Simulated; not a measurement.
# CoSn: symmetry broken, then relaxed, part 2 of 3

This session takes CoSn and sets out to break the symmetry and see whether a relaxation comes back and disturb the structure and relax it again.

DFT PBEsol, scalar-relativistic, plane waves, PAW.

## (5) Relaxation of the disturbed structure

Contents of input.yaml:

```yaml
crystal:
  lattice:
    - [5.2197158197, 0.0, 0.0]
    - [-2.6098579099, 4.5204065004, 0.0]
    - [0.0, 0.0, 4.1684718869]
  atoms:
    - { symbol: Co, position: [0.0056902433, 0.5282366784, -0.0353977907] }
    - { symbol: Co, position: [0.5056902433, 0.5282366784, -0.0353977907] }
    - { symbol: Co, position: [0.5056902433, 0.0282366784, -0.0353977907] }
    - { symbol: Sn, position: [0.67235691, 0.3615700118, 0.4646022093] }
    - { symbol: Sn, position: [0.3390235767, 0.6949033451, 0.4646022093] }
    - { symbol: Sn, position: [-0.0284512167, -0.1411833922, 0.1769889534] }
basis:
  ecutwfc: 420
kpoints:
  mp_grid: { grid: [6, 6, 8] }
hamiltonian:
  xc: pbesol
scf:
  occupations: { method: gaussian, width: 0.15 }
output:
  forces: true
  stress: true
  eigenvalues: true
relax:
  adjacent_minimum: "off"
  f_tol: 0.01
  max_steps: 80
  cell: { stress_tol: 0.1 }
```

Command:

```
$ dft run input.yaml --threads 2 --pin off --max-ram 5120MiB --backend cpu --events-out ev --progress --plain --runs-dir out
```

Output:

```text
Warning: RAYON_NUM_THREADS=2 ignored (pool sized by the plan → 2); use --threads N
Engine: dft, aarch64-unknown-linux-gnu
Pseudopotentials: kind: paw
Pseudopotential: Co, paw, valence charge 17, recommended cutoff 420 eV (normal), Co.paw
Pseudopotential: Sn, paw, valence charge 14, recommended cutoff 420 eV (normal), Sn.paw
Functional definition: PBEsol
  exchange = pbesol_x
  correlation = pbesol_c
Crystal: 6 atoms, lattice volume = 98.356 Å³
Basis set: ecut = 420 eV, 1915 PW (Γ), exchange–correlation on 72×72×60 points (8 copies of the dense FFT grid, shifted against one another)
Bands: 56, of which v1, the nominal top of the filled ones, is band 47 counted from 1 (46 counted from 0)
Symmetry: 1 space group operations
Space group: P1 (ITA 1), of the structure as read, at distance tolerance 4.6e-5 Å
k-points: 148 of 288 (time reversal used)
Non-local potential: Co, projectors of the file, l = 0: 3, l = 1: 2, l = 2: 3, l = 3: 1
Non-local potential: Sn, projectors of the file, l = 0: 2, l = 1: 2, l = 2: 2, l = 3: 2
PAW form: soft (Blöchl's): semilocal exchange-correlation on the pseudo side does not see the compensation charge
PAW frozen core: Co, regenerated for the run's functional, and the local potential with it (the file was generated under x = pbe(κ = 0.804, μ = 0.2195149727645171), c = pbe(β = 0.06672455060314922))
PAW frozen core: Sn, regenerated for the run's functional, and the local potential with it (the file was generated under x = pbe(κ = 0.804, μ = 0.2195149727645171), c = pbe(β = 0.06672455060314922))
PAW one-centre angular grid: Co, 590 points (default); XC on 64 Gauss nodes
PAW one-centre angular grid: Sn, 590 points (default); XC on 64 Gauss nodes
Initial density: superposition of atomic densities (neutral atoms: chi_scale 0, normalization atom), corrected by the library's trained network
Initial wavefunctions: pseudopotential atomic-orbital guess
Functional: x = pbesol(κ = 0.804, μ = 0.12345679012345678), c = pbesol(β = 0.046)
SCF iter   1: F=—  HF=-33124.640948 eV  |F-HF|=—  |Δ(HF+E_count)|=         —  Δρ=1.17e-2  dr2=7.01e-2  ethr=1.77e-3  ⟨swp⟩=6.8  Hψ=32435  notcnv=0  defer=8
preconditioner: auto → LDOS  [metal: Δε(μ)=0.004 eV  Ē_g=14.477 eV  σ=0.150 eV  W_gap=0.01  n_scr=26 (ndim 8)  ℏωp=31.1 eV  f_vac=0.025  D(μ)=4.09/eV (n_scr^D=26)  β→1.0]
SCF iter   2: F=—  HF=-33124.660387 eV  |F-HF|=—  |Δ(HF+E_count)|=   1.94e-2  Δρ=1.96e-2  dr2=2.16e-1  ethr=7.54e-5  ⟨swp⟩=2.0  Hψ=17501  notcnv=0  defer=407
SCF iter   3: F=—  HF=-33124.628247 eV  |F-HF|=—  |Δ(HF+E_count)|=   3.21e-2  Δρ=5.05e-3  dr2=1.70e-2  ethr=7.54e-5  ⟨swp⟩=2.0  Hψ=15764  notcnv=0  defer=407
SCF iter   4: F=—  HF=-33124.626533 eV  |F-HF|=—  |Δ(HF+E_count)|=   1.71e-3  Δρ=1.58e-3  dr2=1.59e-3  ethr=1.83e-5  ⟨swp⟩=1.2  Hψ=7972  notcnv=0  defer=406
SCF iter   5: F=—  HF=-33124.626358 eV  |F-HF|=—  |Δ(HF+E_count)|=   1.75e-4  Δρ=2.98e-4  dr2=5.29e-5  ethr=1.71e-6  ⟨swp⟩=2.0  Hψ=9777  notcnv=0  defer=406
SCF iter   6: F=—  HF=-33124.626341 eV  |F-HF|=—  |Δ(HF+E_count)|=   1.69e-5  Δρ=1.31e-4  dr2=1.28e-5  ethr=5.69e-8  ⟨swp⟩=2.0  Hψ=14673  notcnv=0  defer=406
SCF iter   7: F=—  HF=-33124.626340 eV  |F-HF|=—  |Δ(HF+E_count)|=   4.69e-7  Δρ=2.29e-5  dr2=1.46e-7  ethr=1.38e-8  ⟨swp⟩=1.0  Hψ=7885  notcnv=0  defer=406
SCF iter   8: F=-33124.626340 eV  HF=-33124.626340 eV  |F-HF|=3.09e-8  |Δ(HF+E_count)|=   6.73e-8  Δρ=9.05e-6  dr2=4.51e-8  ethr=1.08e-10  ⟨swp⟩=10.1  Hψ=33475  notcnv=0
SCF 1 converged in 8 iterations: F = -33124.626340 eV  dr2 = 4.51e-8
relax step   1: F+E_penalty+E_count = -33124.62634023 eV  Δ(F+E_penalty+E_count) = +0.000e0 eV  max|allowed force component| = 1.159e1 eV/Å  Δτ_max = 0.0000 Å  P = +18.505 GPa  Ω = 98.356 Å³  (8 SCF iters, dr2 threshold 1.00e-7 eV, accepted)
Crystal: 6 atoms, lattice volume = 100.411 Å³
Basis set: ecut = 420 eV, 1965 PW (Γ), exchange–correlation on 72×72×60 points (8 copies of the dense FFT grid, shifted against one another)
Initial density: handed on by an earlier stage of this run
Initial wavefunctions: those handed on with the density
iter 1 solved again at ethr=1.51e-3 eV; its pass at ethr=3.10e-3 eV (dr2=1.40e0 eV) is discarded
SCF iter   1: F=—  HF=-33127.169347 eV  |F-HF|=—  |Δ(HF+E_count)|=         —  Δρ=3.80e-2  dr2=1.40e0  ethr=1.51e-3  ⟨swp⟩=1.0  Hψ=37526  notcnv=0
preconditioner: auto → LDOS  [metal: Δε(μ)=0.004 eV  Ē_g=14.264 eV  σ=0.150 eV  W_gap=0.01  n_scr=26 (ndim 8)  ℏωp=30.8 eV  f_vac=0.019  D(μ)=4.04/eV (n_scr^D=26)  β→1.0]
SCF iter   2: F=—  HF=-33127.179402 eV  |F-HF|=—  |Δ(HF+E_count)|=   1.01e-2  Δρ=2.26e-2  dr2=5.21e-1  ethr=1.51e-3  ⟨swp⟩=2.3  Hψ=14916  notcnv=0  defer=1
SCF iter   3: F=—  HF=-33127.062952 eV  |F-HF|=—  |Δ(HF+E_count)|=   1.16e-1  Δρ=8.29e-3  dr2=5.81e-2  ethr=5.60e-4  ⟨swp⟩=2.4  Hψ=15405  notcnv=0  defer=323
SCF iter   4: F=—  HF=-33127.062415 eV  |F-HF|=—  |Δ(HF+E_count)|=   5.37e-4  Δρ=5.52e-3  dr2=2.41e-2  ethr=6.24e-5  ⟨swp⟩=2.0  Hψ=10149  notcnv=0  defer=323
SCF iter   5: F=—  HF=-33127.060008 eV  |F-HF|=—  |Δ(HF+E_count)|=   2.41e-3  Δρ=1.01e-3  dr2=4.94e-4  ethr=2.59e-5  ⟨swp⟩=2.1  Hψ=9597  notcnv=0  defer=323
SCF iter   6: F=—  HF=-33127.060114 eV  |F-HF|=—  |Δ(HF+E_count)|=   1.06e-4  Δρ=4.11e-4  dr2=7.68e-5  ethr=5.31e-7  ⟨swp⟩=2.3  Hψ=11151  notcnv=0  defer=323
SCF iter   7: F=—  HF=-33127.060128 eV  |F-HF|=—  |Δ(HF+E_count)|=   1.33e-5  Δρ=1.13e-4  dr2=5.97e-6  ethr=8.26e-8  ⟨swp⟩=1.0  Hψ=7887  notcnv=0  defer=323
SCF iter   8: F=—  HF=-33127.060129 eV  |F-HF|=—  |Δ(HF+E_count)|=   1.04e-6  Δρ=3.53e-5  dr2=7.35e-7  ethr=6.42e-9  ⟨swp⟩=3.0  Hψ=16110  notcnv=0  defer=323
SCF iter   9: F=-33127.060129 eV  HF=-33127.060129 eV  |F-HF|=1.22e-7  |Δ(HF+E_count)|=   8.02e-8  Δρ=1.38e-5  dr2=1.45e-7  ethr=6.45e-10  ⟨swp⟩=9.5  Hψ=31775  notcnv=0
SCF 2 converged in 9 iterations: F = -33127.060129 eV  dr2 = 1.45e-7
relax step   2: F+E_penalty+E_count = -33127.06012853 eV  Δ(F+E_penalty+E_count) = -2.434e0 eV  max|allowed force component| = 4.457e0 eV/Å  Δτ_max = 0.1949 Å  P = +4.233 GPa  Ω = 100.411 Å³  energy of the carried Pulay correction = -1.959e-3 eV  (9 SCF iters, dr2 threshold 6.00e-7 eV, accepted)
Crystal: 6 atoms, lattice volume = 100.294 Å³
Basis set: ecut = 420 eV, 1963 PW (Γ), exchange–correlation on 72×72×60 points (8 copies of the dense FFT grid, shifted against one another)
iter 1 solved again at ethr=1.12e-4 eV; its pass at ethr=3.10e-3 eV (dr2=1.04e-1 eV) is discarded
SCF iter   1: F=—  HF=-33127.974162 eV  |F-HF|=—  |Δ(HF+E_count)|=         —  Δρ=1.04e-2  dr2=1.04e-1  ethr=1.12e-4  ⟨swp⟩=1.0  Hψ=35469  notcnv=0
preconditioner: auto → LDOS  [metal: Δε(μ)=0.039 eV  Ē_g=14.216 eV  σ=0.150 eV  W_gap=0.14  n_scr=26 (ndim 8)  ℏωp=30.8 eV  f_vac=0.013  D(μ)=3.57/eV (n_scr^D=26)  β→1.0]
SCF iter   2: F=—  HF=-33127.976184 eV  |F-HF|=—  |Δ(HF+E_count)|=   2.02e-3  Δρ=6.98e-3  dr2=8.63e-2  ethr=1.12e-4  ⟨swp⟩=2.0  Hψ=14818  notcnv=0
SCF iter   3: F=—  HF=-33127.950659 eV  |F-HF|=—  |Δ(HF+E_count)|=   2.55e-2  Δρ=2.97e-3  dr2=7.78e-3  ethr=9.28e-5  ⟨swp⟩=2.0  Hψ=14727  notcnv=0
SCF iter   4: F=—  HF=-33127.949787 eV  |F-HF|=—  |Δ(HF+E_count)|=   8.72e-4  Δρ=1.02e-3  dr2=8.94e-4  ethr=8.36e-6  ⟨swp⟩=2.2  Hψ=10475  notcnv=0
SCF iter   5: F=—  HF=-33127.949690 eV  |F-HF|=—  |Δ(HF+E_count)|=   9.77e-5  Δρ=5.06e-4  dr2=1.80e-4  ethr=9.61e-7  ⟨swp⟩=2.0  Hψ=10707  notcnv=0
SCF iter   6: F=—  HF=-33127.949682 eV  |F-HF|=—  |Δ(HF+E_count)|=   7.16e-6  Δρ=1.23e-4  dr2=1.13e-5  ethr=1.94e-7  ⟨swp⟩=1.3  Hψ=8650  notcnv=0
SCF iter   7: F=-33127.949683 eV  HF=-33127.949683 eV  |F-HF|=2.20e-7  |Δ(HF+E_count)|=   4.50e-7  Δρ=3.24e-5  dr2=5.08e-7  ethr=6.45e-10  ⟨swp⟩=4.2  Hψ=33617  notcnv=0
SCF 3 converged in 7 iterations: F = -33127.949683 eV  dr2 = 5.08e-7
relax step   3: F+E_penalty+E_count = -33127.94968259 eV  Δ(F+E_penalty+E_count) = -8.896e-1 eV  max|allowed force component| = 2.654e0 eV/Å  Δτ_max = 0.1949 Å  P = +0.576 GPa  Ω = 100.294 Å³  energy of the carried Pulay correction = -1.848e-3 eV  (7 SCF iters, dr2 threshold 6.00e-7 eV, accepted)
[... 13 lines left out ...]
relax step   4: F+E_penalty+E_count = -33128.59115510 eV  Δ(F+E_penalty+E_count) = -6.415e-1 eV  max|allowed force component| = 1.539e0 eV/Å  Δτ_max = 0.1995 Å  P = -0.528 GPa  Ω = 99.389 Å³  energy of the carried Pulay correction = -9.898e-4 eV  (8 SCF iters, dr2 threshold 6.00e-7 eV, accepted)
[... 12 lines left out ...]
relax step   5: F+E_penalty+E_count = -33129.01294410 eV  Δ(F+E_penalty+E_count) = -4.218e-1 eV  max|allowed force component| = 1.047e0 eV/Å  Δτ_max = 0.2000 Å  P = -0.442 GPa  Ω = 98.852 Å³  energy of the carried Pulay correction = -4.759e-4 eV  (8 SCF iters, dr2 threshold 6.00e-7 eV, accepted)
[... 12 lines left out ...]
relax step   6: F+E_penalty+E_count = -33129.23300726 eV  Δ(F+E_penalty+E_count) = -2.201e-1 eV  max|allowed force component| = 3.007e-1 eV/Å  Δτ_max = 0.2000 Å  P = -0.095 GPa  Ω = 98.462 Å³  energy of the carried Pulay correction = -1.019e-4 eV  (8 SCF iters, dr2 threshold 6.00e-7 eV, accepted)
[... 11 lines left out ...]
relax step   7: F+E_penalty+E_count = -33129.25091049 eV  Δ(F+E_penalty+E_count) = -1.790e-2 eV  max|allowed force component| = 6.658e-3 eV/Å  Δτ_max = 0.0725 Å  P = +0.024 GPa  Ω = 98.371 Å³  energy of the carried Pulay correction = -1.426e-5 eV  (7 SCF iters, dr2 threshold 6.00e-7 eV, accepted)
Initial wavefunctions: pseudopotential atomic-orbital guess (no wavefunctions were taken with the density)
iter 1 solved again at ethr=1.67e-7 eV; its pass at ethr=3.10e-3 eV (dr2=1.56e-4 eV) is discarded
SCF iter   1: F=—  HF=-33129.250903 eV  |F-HF|=—  |Δ(HF+E_count)|=         —  Δρ=9.34e-5  dr2=2.55e-7  ethr=1.67e-7  ⟨swp⟩=3.2  Hψ=52240  notcnv=0
preconditioner: auto → LDOS  [metal: Δε(μ)=0.064 eV  Ē_g=14.315 eV  σ=0.150 eV  W_gap=0.24  n_scr=26 (ndim 8)  ℏωp=31.1 eV  f_vac=0.020  D(μ)=3.02/eV (n_scr^D=20)  β→1.0]
SCF iter   2: F=—  HF=-33129.250917 eV  |F-HF|=—  |Δ(HF+E_count)|=   1.40e-5  Δρ=2.15e-5  dr2=2.79e-7  ethr=2.74e-10  ⟨swp⟩=2.2  Hψ=15231  notcnv=0
SCF iter   3: F=—  HF=-33129.250917 eV  |F-HF|=—  |Δ(HF+E_count)|=   2.53e-9  Δρ=2.19e-5  dr2=2.98e-7  ethr=2.74e-10  ⟨swp⟩=2.0  Hψ=15106  notcnv=0
SCF iter   4: F=—  HF=-33129.250917 eV  |F-HF|=—  |Δ(HF+E_count)|=   3.32e-8  Δρ=5.84e-6  dr2=2.07e-8  ethr=2.74e-10  ⟨swp⟩=2.0  Hψ=8804  notcnv=0
SCF iter   5: F=—  HF=-33129.250917 eV  |F-HF|=—  |Δ(HF+E_count)|=   2.50e-9  Δρ=7.76e-7  dr2=3.59e-10  ethr=2.23e-11  ⟨swp⟩=2.0  Hψ=10139  notcnv=0
SCF iter   6: F=-33129.250917 eV  HF=-33129.250917 eV  |F-HF|=0.00e0  |Δ(HF+E_count)|=  8.00e-11  Δρ=2.15e-7  dr2=2.72e-11  ethr=1.00e-12  ⟨swp⟩=5.3  Hψ=27325  notcnv=0
SCF 8 converged in 6 iterations: F = -33129.250917 eV  dr2 = 2.72e-11
relax step   8: F+E_penalty+E_count = -33129.25091698 eV  Δ(F+E_penalty+E_count) = -6.493e-6 eV  max|allowed force component| = 6.659e-3 eV/Å  Δτ_max = 0.0000 Å  P = -0.016 GPa  Ω = 98.371 Å³  stress off target by 3.05e-2 GPa  SCF on the basis re-selected at this cell (its energy is not comparable with the rows above)  (6 SCF iters)
basis re-selected at this cell: Δ(F+E_penalty+E_count) = -6.493e-6 eV, ΔP = -0.040 GPa vs the last step (what re-selecting the basis moved, of the pressure what is left beyond the Pulay correction that the steps carried, after the strain that the cell walked since its last selection, with what the two solves' SCF thresholds leave and, on support functions, any second-order correction that the steps lacked; it is no measure of the basis error at this ecutwfc). This SCF's stress stands 3.05e-2 GPa from its target on what of the cell is left free (relax.cell.stress_tol is 1.00e-1 GPa) and its largest allowed force component is 6.66e-3 eV/Å (relax.f_tol is 1.00e-2 eV/Å): within both
SCF converged after 6 iterations
Free energy (F): -33129.250917 eV
Harris-Foulkes:  -33129.250917 eV  (|F-HF|=0.00e0)
Internal energy: -33129.216954 eV  (E = F + TS)
E sigma→0 (E₀):  -33129.233935 eV
Entropy (-TS):   -0.033963 eV (-5.661 meV/atom)
Fermi energy:    15.257580 eV
--- Per-component energies (eV) ---
  E_band       = -932.946330
  E_kinetic    = 1938.782985
  E_local      = -13206.619449  (includes V_loc(G=0)·N_el)
  E_nonlocal   = 1292.456761
  E_hartree    = 6254.059930
  E_xc         = -1612.982746
  E_vxc        = -907.852454  (∫ρ·V_xc dr)
  E_paw        = -16662.098135  (= ΣΔE_a)
  E_vpaw       = -2557.834547  (= ΣTr[D̂ρ^β])
  E_aug_tail   = 0.000185  (compensation charges beyond the density's cutoff)
  E_ewald      = -11134.236263
  E_core_change = 1.419777  (= ΣΔE_core)
  E_smearing   = -0.033963  (= −TS)
  E_closure    = -0.000000  (closes the sum)
  Σ components = -33129.250917   (vs F -33129.250917, Δ=0.00e0)
--- Forces (eV/Å), atoms counted from 1 ---
  atom   1  Co     0.00395463    -0.00357879    -0.00468355
  atom   2  Co    -0.00324380     0.00329751    -0.00084461
  atom   3  Co    -0.00175142     0.00472492    -0.00015164
  atom   4  Sn     0.00001806    -0.00665913     0.00332270
  atom   5  Sn     0.00349160    -0.00377239     0.00313090
  atom   6  Sn    -0.00246889     0.00598736    -0.00077155
  max |Σ_I F_I| component: 2.25e-6 eV/Å
--- Stress (GPa, compression-positive) ---
       -0.011426      -0.006201      -0.002915
       -0.006201      -0.009011       0.007161
       -0.002915       0.007161      -0.028038
  P = ⅓ Tr σ = -0.0162 GPa (-0.162 kbar)
--- Band table (eV; the first three rows and the last of 148) ---
  k-point 0: bands = ["-78.8314", "-78.8159", "-78.8156", "-42.3795", "-42.3253", "-42.3095", "-42.3092", "-42.2922", "-42.2920", "-42.2167", "-42.2165", "-42.2046", "-6.1591", "-6.0508", "-6.0507", "-6.0497", "-6.0496", "-5.9790", "-5.9576", "-5.9575", "-5.9184", "-5.9184", "-5.9061", "-5.9060", "-5.8561", "-5.8561", "-5.8064", "3.6162", "8.3946", "10.0061", "11.0527", "11.0541", "11.7316", "12.1311", "12.5364", "12.5371", "12.6159", "13.1532", "13.1535", "13.6054", "13.6055", "14.7963", "14.7984", "14.7993", "14.8420", "14.8425", "15.7786", "15.9392", "16.6885", "16.6894", "18.2257", "18.9762", "20.4975", "20.4985", "21.3351", "21.9205"]
  k-point 1: bands = ["-78.8314", "-78.8159", "-78.8156", "-42.3794", "-42.3255", "-42.3095", "-42.3092", "-42.2922", "-42.2920", "-42.2167", "-42.2165", "-42.2046", "-6.1559", "-6.0519", "-6.0518", "-6.0500", "-6.0499", "-5.9746", "-5.9692", "-5.9691", "-5.9160", "-5.9160", "-5.8982", "-5.8981", "-5.8559", "-5.8559", "-5.8052", "3.7561", "8.2788", "9.8994", "11.2065", "11.2079", "11.4410", "11.9506", "12.5658", "12.5666", "12.9239", "13.1525", "13.1528", "13.6248", "13.6249", "14.7878", "14.7998", "14.8007", "14.8276", "14.8282", "15.7788", "15.9246", "16.4695", "16.4705", "18.4050", "19.0257", "19.9038", "20.0913", "20.0923", "21.1040"]
  k-point 2: bands = ["-78.8314", "-78.8159", "-78.8156", "-42.3792", "-42.3258", "-42.3095", "-42.3092", "-42.2922", "-42.2920", "-42.2167", "-42.2165", "-42.2046", "-6.1482", "-6.0570", "-6.0570", "-6.0480", "-6.0479", "-5.9903", "-5.9902", "-5.9637", "-5.9097", "-5.9097", "-5.8859", "-5.8859", "-5.8562", "-5.8561", "-5.8023", "4.1699", "7.7932", "9.6991", "10.7120", "11.6516", "11.6529", "12.4689", "12.6303", "12.6309", "13.0968", "13.1498", "13.1501", "13.6904", "13.6905", "14.7675", "14.7947", "14.7953", "14.8008", "14.8017", "15.7211", "15.7790", "15.8169", "15.8178", "17.5848", "18.3458", "19.2954", "19.2967", "20.1842", "20.1858"]
  k-point 147: bands = ["-78.8262", "-78.8208", "-78.8158", "-42.3420", "-42.3208", "-42.3149", "-42.3094", "-42.2934", "-42.2625", "-42.2532", "-42.2403", "-42.2110", "-6.1316", "-6.1282", "-6.1039", "-6.0450", "-6.0298", "-5.9935", "-5.9783", "-5.9525", "-5.9143", "-5.8990", "-5.8931", "-5.8422", "-5.8249", "-5.8184", "-5.8035", "6.6061", "7.4713", "7.5201", "8.9460", "11.1440", "11.4705", "11.7245", "12.1133", "12.4450", "13.3433", "13.7125", "13.8062", "13.8693", "13.9444", "13.9813", "14.2603", "14.5421", "14.7477", "14.8110", "14.8278", "15.1212", "15.6947", "16.5593", "19.3834", "20.7012", "21.0498", "21.3568", "21.7646", "22.5944"]
--- Relaxed structure (7 steps of the walk, 7 accepted, 1 SCFs on fresh bases) ---
  F+E_penalty+E_count = -33129.25091698 eV   max|allowed force component| = 6.659e-3 eV/Å   (the final SCF, on the basis selected at the relaxed cell)
  cell:  # Å, volume = 98.3709 Å³
    - [5.21826144857375, 0.0003235479940092175, 9.690602365471329e-5]
    - [-2.6088505235547053, 4.518765534017661, -0.0002539529850051739]
    - [7.738927735325552e-5, -0.0001895008470744313, 4.17162672859666]
  atoms:
    - { symbol: Co, position: [-2.288799934182163e-5, 0.5003308325510677, 0.00012126183866735918] }
    - { symbol: Co, position: [0.4995929955439597, 0.4995408031653601, -2.5825406055799446e-5] }
    - { symbol: Co, position: [0.500385149054263, -5.5703737666715186e-5, -5.233166090422699e-5] }
    - { symbol: Sn, position: [0.666753413668062, 0.33353521510987133, 0.4999613533745251] }
    - { symbol: Sn, position: [0.3333161477309354, 0.66680907672865, 0.4999641943529399] }
    - { symbol: Sn, position: [-2.481809787803438e-5, -0.00016022391728177747, 3.134740082777849e-5] }
```

It took 6.2 min on 2 threads of Arm Neoverse V2, shared host; peak memory 0.82 GiB.

Step by step:

| step | energy from step 1 (eV/cell) | largest force component (eV/Å) | pressure (GPa) | volume (Å³) |
| --- | --- | --- | --- | --- |
| 1 | 0.0000 | 11.5941 | 18.50 | 98.36 |
| 2 | -2.4338 | 4.4567 | 4.23 | 100.41 |
| 3 | -3.3233 | 2.6540 | 0.58 | 100.29 |
| 4 | -3.9648 | 1.5390 | -0.53 | 99.39 |
| 5 | -4.3866 | 1.0467 | -0.44 | 98.85 |
| 6 | -4.6067 | 0.3007 | -0.10 | 98.46 |
| 7 | -4.6246 | 0.0067 | 0.02 | 98.37 |
| 8 | -4.6246 | 0.0067 | -0.02 | 98.37 |

Step 1 is the start. Step 8 repeats the geometry before it on a plane-wave basis chosen anew for that cell, so its energy need not be comparable with the rows above.

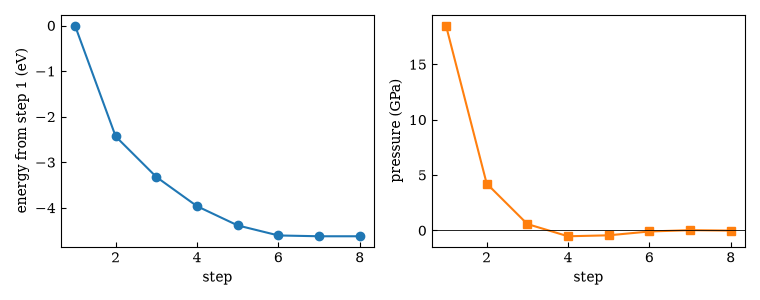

Energy and pressure along the relaxation.

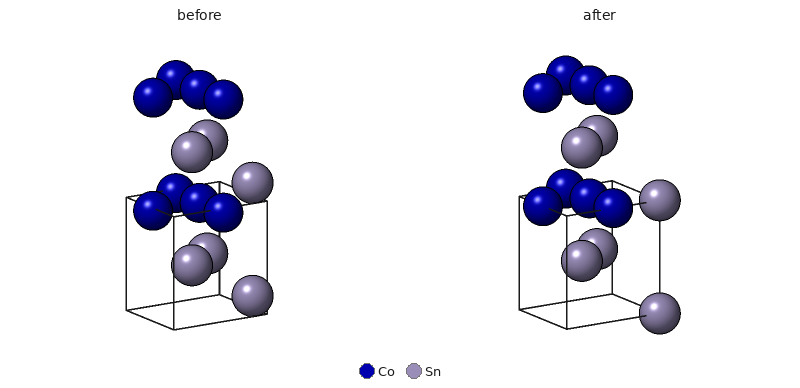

The structure before (left) and after (right) the relaxation, drawn at the same scale.

|  | before | after | change |
| --- | --- | --- | --- |
| a (Å) | 5.220 | 5.218 | 0.0 % |
| b (Å) | 5.220 | 5.218 | 0.0 % |
| c (Å) | 4.168 | 4.172 | +0.1 % |
| volume (Å³/atom) | 16.39 | 16.40 | 0.0 % |
| shortest distance (Å) | 2.025 | 2.572 | +27.0 % |
| space group (0.01 Å) | P1 | P6/mmm | changed |

## (6) The disturbance

All atoms moved at random, sigma 0.05 Å a component, cell strained at random, sigma 0.06. Displacements in the unstrained cell, with the mean shift removed:

| atom | ux (Å) | uy (Å) | uz (Å) |
| --- | --- | --- | --- |
| Co1 | -0.002 | -0.039 | -0.054 |
| Co2 | 0.039 | 0.004 | 0.021 |
| Co3 | -0.083 | 0.023 | -0.005 |
| Sn4 | 0.037 | 0.043 | -0.060 |
| Sn5 | -0.032 | -0.051 | 0.043 |
| Sn6 | 0.041 | 0.019 | 0.055 |

Strain (xx, yy, zz, yz, xz, xy; engineering shear): (-0.0205, 0.1126, 0.0319, -0.0977, -0.0164, 0.0743).

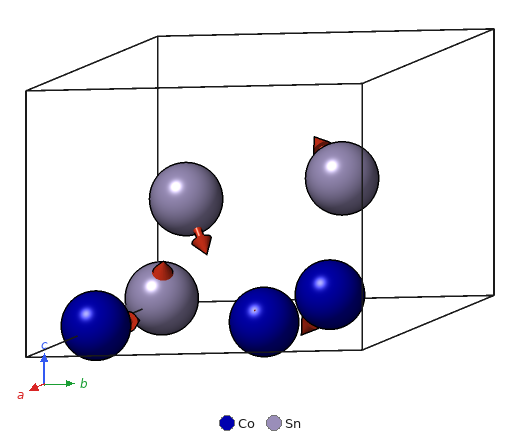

The displacements as arrows, enlarged. Each atom of the cell is drawn once.

(Continued in part 3 of 3.)
